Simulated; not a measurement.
**C3H12AlAs: single-point calculation**

C3H12AlAs, computed with RKS revPBE-d4/aug-cc-pVDZ.

Some settings of this run were made unusual or wrong on purpose. The geometry was changed on purpose from one at this level: PBE0-D4/def2-TZVP.

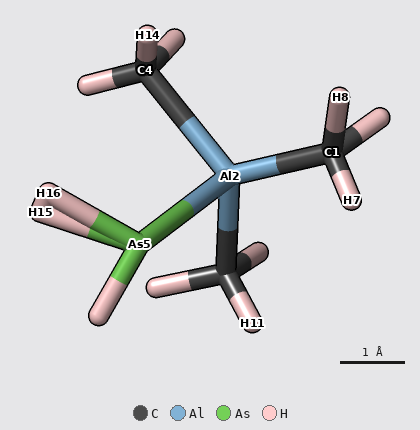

**Figure 1.** The structure (stick view, seen at a tilt; atoms are numbered from 1 in the order of the input). Sticks mark near contacts.

### The input
```yaml
crystal:
  periodic: [false, false, false]
  atoms:
    - {symbol: C, position_ang: [0.134047, 0.695624, -1.900599]}
    - {symbol: Al, position_ang: [0.413792, -0.091249, -0.288754]}
    - {symbol: C, position_ang: [2.044464, 0.480808, 0.723411]}
    - {symbol: C, position_ang: [-0.163646, -2.186392, -0.040585]}
    - {symbol: As, position_ang: [-1.559397, 1.067298, 1.306015]}
    - {symbol: H, position_ang: [0.519906, 0.454443, -2.800496]}
    - {symbol: H, position_ang: [0.076843, 1.631676, -1.790544]}
    - {symbol: H, position_ang: [-1.044573, 0.561426, -2.574261]}
    - {symbol: H, position_ang: [3.003604, -0.006540, 0.208973]}
    - {symbol: H, position_ang: [1.975318, 0.052967, 1.785231]}
    - {symbol: H, position_ang: [2.057957, 1.470590, 0.762165]}
    - {symbol: H, position_ang: [-0.039078, -2.593465, 0.881229]}
    - {symbol: H, position_ang: [0.496025, -2.709424, -0.627321]}
    - {symbol: H, position_ang: [-1.171770, -2.170577, -0.455917]}
    - {symbol: H, position_ang: [-2.284390, -0.011232, 2.328608]}
    - {symbol: H, position_ang: [-2.584390, -0.061232, 2.028608]}
    - {symbol: H, position_ang: [-1.260117, 1.576154, 2.469490]}
basis:
  gaussian: {orbitals: aug-cc-pVDZ, final_grid: {core_spheres: 20, valence_spheres: 16, degree: 47}}
hamiltonian: {xc: {name: revPBE}, dispersion: d4}
scf: {lower_state_search: light}
```

Hardware: 8 threads of Intel Xeon @ 2.50GHz, 180 GiB of memory available, shared host.

Command:
```bash
dft run in.yaml --threads 8 --pin off --events-out ev --progress --plain --max-ram 20889MiB
```

### Log
```
Functional definition: revPBE
  name "revPBE"
  cite "Zhang & Yang, Phys. Rev. Lett. 80, 890 (1998) doi:10.1103/PhysRevLett.80.890"
  cite "Perdew, Burke & Ernzerhof, Phys. Rev. Lett. 77, 3865 (1996) doi:10.1103/PhysRevLett.77.3865"
  parameter kappa = 1.245
  parameter beta = 0.06672455060314922
  exchange = pbe_x(kappa = kappa, mu = beta*pi^2/3)
  correlation = pbe_c(beta = beta)
2250 factors; their error is unknown
mean field evaluation 1: about -70692.9647 eV, gradient 1.1e2 eV
mean field evaluation 2: about -70543.6457 eV, gradient 1.9e2 eV
mean field evaluation 4: about -70725.3437 eV, gradient 1.5e1 eV
mean field evaluation 8: about -70726.1584 eV, gradient 4.5e-1 eV
mean field evaluation 16: about -70726.1067 eV, gradient 7.8e-3 eV
mean field -70726.10666780 eV, -2599.1364801649 hartree, gradient 7.2e-5 eV, S^2 0.000000; 1 other end points of the search recorded, 0 dependent functions left out
reference -70726.10682360 eV, -2599.1364858903 hartree; 38, 38 occupied and 202, 202 virtual orbitals, 2250 factors
Total energy: -70727.08531364 eV, -2599.1724447361 hartree
```

### Outcome

| quantity | value |
| --- | --- |
| outcome | converged |
| total energy | −70727.0853 eV |
| mean-field energy | −70726.1068 eV |
| dispersion energy | −0.9785 eV |
| SCF solution under orbital rotations | stable |
| wall time | 8.6 s (CPU time 56 s) |
| peak memory | 0.52 GiB |

This input holds a deliberate fault: two atoms are placed far too close. The run converged all the same; its numbers are those of the faulty input and shouldn't be used.
